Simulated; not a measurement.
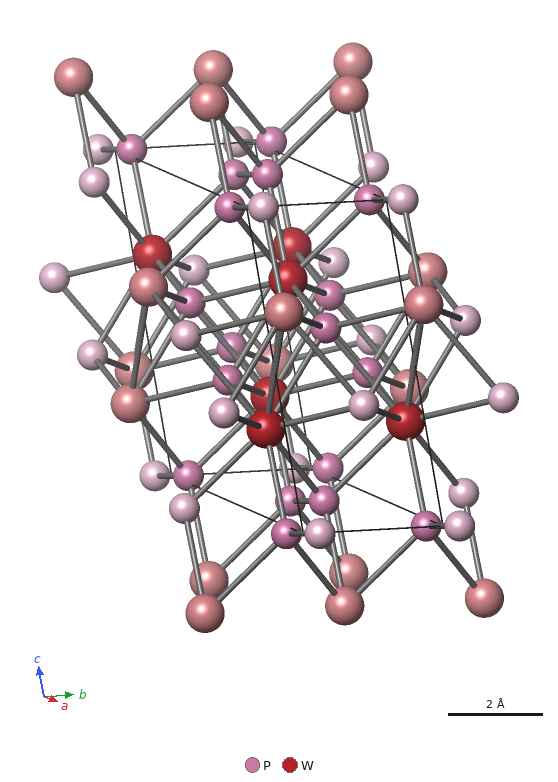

Figure 1. The input geometry (ball-and-stick view of the cell 2 times as large as that of the calculation, set on its symmetry axes, seen slightly off an axis; neighbours outside the cell are drawn fainter). An atom can appear more than once, as a periodic image.

Single-point calculation of WP2

- system: WP2 (6 atoms in the cell)
- method: DFT, PBE, plane waves, PAW, no spin polarisation

The structure derives from an entry of the Crystallography Open Database.

Input:
```yaml
crystal:
  lattice:
    - [4.243246873717, -1.582614287053, 0.0008547089354377]
    - [4.243246873717, 1.582614287053, 0.0008547089354377]
    - [-3.654213709956, 0.0, 6.521913246042]
  atoms:
    - { symbol: P, position: [0.1382237038302, 0.1382237038302, 0.02474452026366] }
    - { symbol: P, position: [0.8617762961698, 0.8617762961698, 0.9752554797363] }
    - { symbol: P, position: [0.6009423952751, 0.6009423952751, 0.3994046268876] }
    - { symbol: P, position: [0.3990576047249, 0.3990576047249, 0.6005953731124] }
    - { symbol: W, position: [0.8420631610106, 0.8420631610106, 0.2934135970454] }
    - { symbol: W, position: [0.1579368389894, 0.1579368389894, 0.7065864029546] }
basis:
  ecutwfc: 420
  ecutrho_ratio: 4
kpoints:
  mp_grid: { grid: [4, 4, 2] }
hamiltonian:
  xc: pbe
scf:
  occupations: { method: gaussian, width: 0.1 }
output:
  forces: true
  stress: true
  write_density: true
  write_potential: true
  elf: true
  volumetric_format: npy
```

Command:
```bash
dft run input.yaml --threads 4 --pin off --max-ram 8192MiB --backend cpu --events-out ev --progress --plain --runs-dir out
```

What the program printed:
```
Engine: dft, aarch64-unknown-linux-gnu
Pseudopotentials: kind: paw
Pseudopotential: P, paw, valence charge 5, recommended cutoff 420 eV (normal), P.paw
Pseudopotential: W, paw, valence charge 14, recommended cutoff 420 eV (normal), W.paw
Functional definition: PBE
  parameter kappa = 0.804
  parameter beta = 0.06672455060314922
  exchange = pbe_x(kappa = kappa, mu = beta*pi^2/3)
  correlation = pbe_c(beta = beta)
Crystal: 6 atoms, lattice volume = 87.605 Å³
Basis set: ecut = 420 eV, 1733 PW (Γ), exchange–correlation on 64×64×100 points (8 copies of the dense FFT grid, shifted against one another)
Bands: 30, of which v1, the nominal top of the filled ones, is band 24 counted from 1 (23 counted from 0)
Symmetry: 4 space group operations
Space group: C2/m (ITA 12), of the structure as read, at distance tolerance 4.4e-5 Å
k-points: 14 of 32
Non-local potential: P, projectors of the file, l = 0: 2, l = 1: 2, l = 2: 2
Non-local potential: W, projectors of the file, l = 0: 3, l = 1: 2, l = 2: 2, l = 3: 1
PAW form: soft (Blöchl's): semilocal exchange-correlation on the pseudo side does not see the compensation charge
PAW one-centre angular grid: P, 110 points (default); XC on 64 Gauss nodes
PAW one-centre angular grid: W, 590 points (default); XC on 64 Gauss nodes
Initial density: superposition of atomic densities (neutral atoms: chi_scale 0, normalization atom), corrected by the library's trained network
Initial wavefunctions: pseudopotential atomic-orbital guess
Functional: x = pbe(κ = 0.804, μ = 0.2195149727645171), c = pbe(β = 0.06672455060314922)
SCF iter   1: F=—  HF=-23794.595884 eV  |F-HF|=—  |Δ(HF+E_count)|=         —  Δρ=8.43e-3  dr2=6.01e-2  ethr=1.77e-3  ⟨swp⟩=6.1  Hψ=2042  notcnv=0
preconditioner: auto → Kerker (q_TF=auto, 2.468 Å⁻¹)  [metal: Δε(μ)=0.055 eV  Ē_g=8.004 eV  σ=0.100 eV  W_gap=0.30  n_scr=20 (ndim 8)  ℏωp=22.4 eV  f_vac=0.000  D(μ)=3.07/eV (n_scr^D=20)]
SCF iter   2: F=—  HF=-23794.589003 eV  |F-HF|=—  |Δ(HF+E_count)|=   6.88e-3  Δρ=3.83e-3  dr2=7.48e-3  ethr=1.25e-4  ⟨swp⟩=1.7  Hψ=561  notcnv=0
SCF iter   3: F=—  HF=-23794.589503 eV  |F-HF|=—  |Δ(HF+E_count)|=   4.99e-4  Δρ=1.43e-3  dr2=1.14e-3  ethr=1.56e-5  ⟨swp⟩=2.5  Hψ=682  notcnv=0
SCF iter   4: F=—  HF=-23794.589596 eV  |F-HF|=—  |Δ(HF+E_count)|=   9.35e-5  Δρ=1.59e-4  dr2=2.52e-5  ethr=2.37e-6  ⟨swp⟩=2.1  Hψ=570  notcnv=0
SCF iter   5: F=—  HF=-23794.589600 eV  |F-HF|=—  |Δ(HF+E_count)|=   3.81e-6  Δρ=3.94e-5  dr2=2.25e-6  ethr=5.25e-8  ⟨swp⟩=2.4  Hψ=640  notcnv=0
SCF iter   6: F=—  HF=-23794.589600 eV  |F-HF|=—  |Δ(HF+E_count)|=   2.14e-7  Δρ=7.93e-6  dr2=1.03e-7  ethr=4.69e-9  ⟨swp⟩=2.1  Hψ=571  notcnv=0
SCF iter   7: F=-23794.589600 eV  HF=-23794.589600 eV  |F-HF|=1.13e-9  |Δ(HF+E_count)|=   6.18e-9  Δρ=1.96e-6  dr2=4.88e-9  ethr=2.08e-10  ⟨swp⟩=13.0  Hψ=2966  notcnv=0
SCF 1 converged in 7 iterations: F = -23794.589600 eV  dr2 = 4.88e-9
  greatest PAW one-centre occupation: 1.000 electrons in one spin orbital (limit 2), on the W atom at site 5 (counted from 0), in its partial waves of l = 0
SCF converged after 7 iterations
Free energy (F): -23794.589600 eV
Harris-Foulkes:  -23794.589600 eV  (|F-HF|=1.13e-9)
Internal energy: -23794.572697 eV  (E = F + TS)
E sigma→0 (E₀):  -23794.581149 eV
Entropy (-TS):   -0.016903 eV (-2.817 meV/atom)
Fermi energy:    15.804734 eV
--- Per-component energies (eV) ---
  E_band       = -192.024410
  E_kinetic    = 1197.766971
  E_local      = -2138.822526  (includes V_loc(G=0)·N_el)
  E_nonlocal   = 134.306466
  E_hartree    = 812.996651
  E_xc         = -786.685112
  E_vxc        = -730.048414  (∫ρ·V_xc dr)
  E_paw        = -19402.886053  (= ΣΔE_a)
  E_vpaw       = -281.221253  (= ΣTr[D̂ρ^β])
  E_aug_tail   = -0.000102  (compensation charges beyond the density's cutoff)
  E_ewald      = -3611.248992
  E_smearing   = -0.016903  (= −TS)
  E_closure    = 0.000000  (closes the sum)
  Σ components = -23794.589600   (vs F -23794.589600, Δ=0.00e0)
--- Forces (eV/Å), atoms counted from 1 ---
  atom   1  P     -0.05961166    -0.00000000    -0.05354561
  atom   2  P      0.05961166     0.00000000     0.05354561
  atom   3  P     -0.03835380    -0.00000000    -0.07617107
  atom   4  P      0.03835380     0.00000000     0.07617107
  atom   5  W     -0.07711463    -0.00000000     0.16698789
  atom   6  W      0.07711463     0.00000000    -0.16698789
  max |Σ_I F_I| component: 2.78e-17 eV/Å
--- Stress (GPa, compression-positive) ---
        2.930918      -0.000000      -0.444685
       -0.000000       4.163262       0.000000
       -0.444685       0.000000       3.277021
  P = ⅓ Tr σ = 3.4571 GPa (34.571 kbar)
--- Band table (eV; the first three rows and the last of 14) ---
  k-point 0: bands = ["-58.3989", "-58.3861", "-22.9098", "-22.6828", "-22.6695", "-22.6521", "-22.6447", "-22.6359", "0.2736", "2.5573", "4.8758", "7.1835", "7.9582", "9.0698", "9.2651", "11.9776", "12.1698", "12.2158", "12.4817", "12.7397", "13.4250", "13.5839", "13.9054", "15.4456", "16.1841", "16.7756", "17.5030", "18.6553", "19.4491", "19.7769"]
  k-point 1: bands = ["-58.3989", "-58.3862", "-22.8978", "-22.6937", "-22.6708", "-22.6502", "-22.6434", "-22.6394", "0.9216", "1.3636", "5.4835", "7.1140", "8.5665", "9.2456", "9.7546", "10.5111", "11.8585", "12.2099", "12.3542", "12.7339", "12.7691", "14.2339", "14.3312", "14.6835", "17.1878", "17.4600", "17.8328", "18.0233", "18.3602", "19.3467"]
  k-point 2: bands = ["-58.3943", "-58.3816", "-22.8884", "-22.7969", "-22.7657", "-22.6745", "-22.6391", "-22.6239", "1.3145", "2.9953", "5.4104", "6.4387", "8.7031", "9.1296", "9.8688", "10.4862", "10.7506", "11.7215", "12.1010", "12.3276", "12.6079", "13.1550", "13.5412", "15.6652", "15.8101", "17.2007", "17.9328", "18.2721", "18.9783", "19.4831"]
  k-point 13: bands = ["-58.3989", "-58.3861", "-22.9090", "-22.6952", "-22.6706", "-22.6537", "-22.6447", "-22.6393", "2.1976", "2.4718", "3.5629", "4.3774", "8.0461", "8.6008", "12.1100", "12.2282", "12.4290", "12.4839", "12.5354", "13.3677", "13.7776", "13.8640", "14.7816", "15.2970", "16.3722", "16.8592", "16.9540", "17.9802", "18.2597", "18.3930"]
```

File rho_z.tsv:
```
# z_ang	rho[e/angstrom^3]
# format = dft-planar-average/11
# lattice	4.243246874	-1.582614287	0.000854709
# lattice	4.243246874	1.582614287	0.000854709
# lattice	-3.654213710	0.000000000	6.521913246
# sites	6
# site	15	1.082612833	0.000000000	0.161617897
# site	15	3.749667204	0.000000000	6.362004767
# site	15	3.640384017	0.000000000	2.605909588
# site	15	1.191896021	0.000000000	3.917713076
# site	74	6.073967762	0.000000000	1.915057463
# site	74	-1.241687724	0.000000000	4.608565201
0.000000	3.947087e-1
0.149517	3.964923e-1
0.299035	3.991354e-1
0.448552	3.975441e-1
0.598070	3.880528e-1
0.747587	3.703130e-1
0.897104	3.481951e-1
1.046622	3.309579e-1
1.196139	3.353356e-1
1.345657	3.805699e-1
1.495174	4.752978e-1
1.644691	6.060631e-1
1.794209	7.394035e-1
1.943726	8.434057e-1
2.093244	9.094555e-1
2.242761	9.446324e-1
2.392278	9.448497e-1
2.541796	8.921416e-1
2.691313	7.831212e-1
2.840831	6.464462e-1
2.990348	5.241676e-1
3.139865	4.432089e-1
3.289383	4.057951e-1
3.438900	3.969330e-1
3.588418	3.987840e-1
3.737935	4.004791e-1
3.887452	3.987840e-1
4.036970	3.969330e-1
4.186487	4.057951e-1
4.336005	4.432089e-1
4.485522	5.241676e-1
4.635039	6.464462e-1
4.784557	7.831212e-1
4.934074	8.921416e-1
5.083592	9.448497e-1
5.233109	9.446324e-1
5.382626	9.094555e-1
5.532144	8.434057e-1
5.681661	7.394035e-1
5.831178	6.060631e-1
5.980696	4.752978e-1
6.130213	3.805699e-1
6.279731	3.353356e-1
6.429248	3.309579e-1
6.578765	3.481951e-1
6.728283	3.703130e-1
6.877800	3.880528e-1
7.027318	3.975441e-1
7.176835	3.991354e-1
7.326352	3.964923e-1
```

File v_z.tsv:
```
# z_ang	v_es[eV]	v_tot[eV]
# format = dft-planar-average/11
# xc	pbe
# density_cutoff_ev	1680
# datasets	P=:simpson_from_first_knot:soft	W=:simpson_from_first_knot:soft
# lattice	4.243246874	-1.582614287	0.000854709
# lattice	4.243246874	1.582614287	0.000854709
# lattice	-3.654213710	0.000000000	6.521913246
# sites	6
# site	15	1.082612833	0.000000000	0.161617897
# site	15	3.749667204	0.000000000	6.362004767
# site	15	3.640384017	0.000000000	2.605909588
# site	15	1.191896021	0.000000000	3.917713076
# site	74	6.073967762	0.000000000	1.915057463
# site	74	-1.241687724	0.000000000	4.608565201
0.000000	-1.217033e0	-1.376540e1
0.149517	-6.230831e-1	-1.308965e1
0.299035	1.066297e0	-1.119202e1
0.448552	3.576961e0	-8.389842e0
0.598070	6.457397e0	-5.162245e0
0.747587	9.179259e0	-2.093225e0
0.897104	1.129283e1	3.385104e-1
1.046622	1.249801e1	1.800696e0
1.196139	1.255595e1	1.957922e0
1.345657	1.157445e1	8.369087e-1
1.495174	9.958802e0	-1.175186e0
1.644691	8.055173e0	-3.670575e0
1.794209	6.129615e0	-6.264404e0
1.943726	4.356465e0	-8.673049e0
2.093244	2.741617e0	-1.079573e1
2.242761	1.250152e0	-1.260842e1
2.392278	3.100741e-2	-1.394932e1
2.541796	-6.451330e-1	-1.456428e1
2.691313	-5.667678e-1	-1.426431e1
2.840831	2.946954e-1	-1.303669e1
2.990348	1.784708e0	-1.110255e1
3.139865	3.630001e0	-8.826234e0
3.289383	5.525813e0	-6.582236e0
3.438900	7.240969e0	-4.667928e0
3.588418	8.531191e0	-3.318949e0
3.737935	9.023868e0	-2.822020e0
3.887452	8.531191e0	-3.318949e0
4.036970	7.240969e0	-4.667928e0
4.186487	5.525813e0	-6.582236e0
4.336005	3.630001e0	-8.826234e0
4.485522	1.784708e0	-1.110255e1
4.635039	2.946954e-1	-1.303669e1
4.784557	-5.667678e-1	-1.426431e1
4.934074	-6.451330e-1	-1.456428e1
5.083592	3.100741e-2	-1.394932e1
5.233109	1.250152e0	-1.260842e1
5.382626	2.741617e0	-1.079573e1
5.532144	4.356465e0	-8.673049e0
5.681661	6.129615e0	-6.264404e0
5.831178	8.055173e0	-3.670575e0
5.980696	9.958802e0	-1.175186e0
6.130213	1.157445e1	8.369087e-1
6.279731	1.255595e1	1.957922e0
6.429248	1.249801e1	1.800696e0
6.578765	1.129283e1	3.385104e-1
6.728283	9.179259e0	-2.093225e0
6.877800	6.457397e0	-5.162245e0
7.027318	3.576961e0	-8.389842e0
7.176835	1.066297e0	-1.119202e1
7.326352	-6.230831e-1	-1.308965e1
```

Summary:

- outcome: converged
- space group (tolerance 0.01 Å): C2/m (12)
- electrons treated: 48
- free energy: −23794.5896 eV
- Fermi energy: 15.805 eV
- pressure: 3.46 GPa
- largest force (length of the vector): 0.184 eV/Å
- hardware: 4 threads of Arm Neoverse V1, 24 GiB of memory available, shared host
- wall time: 0.97 s (CPU time 3.3 s)
- peak memory: 0.39 GiB

Remarks:

Settings chosen away from the usual ones: scf.occupations.method = "gaussian", scf.occupations.width = 0.1, kpoints.mp_grid.grid = [4, 4, 2]. These settings are looser than, or depart from, a standard set-up, so the numbers are not reference values for this system. Spin–orbit coupling is left out, which matters for W.
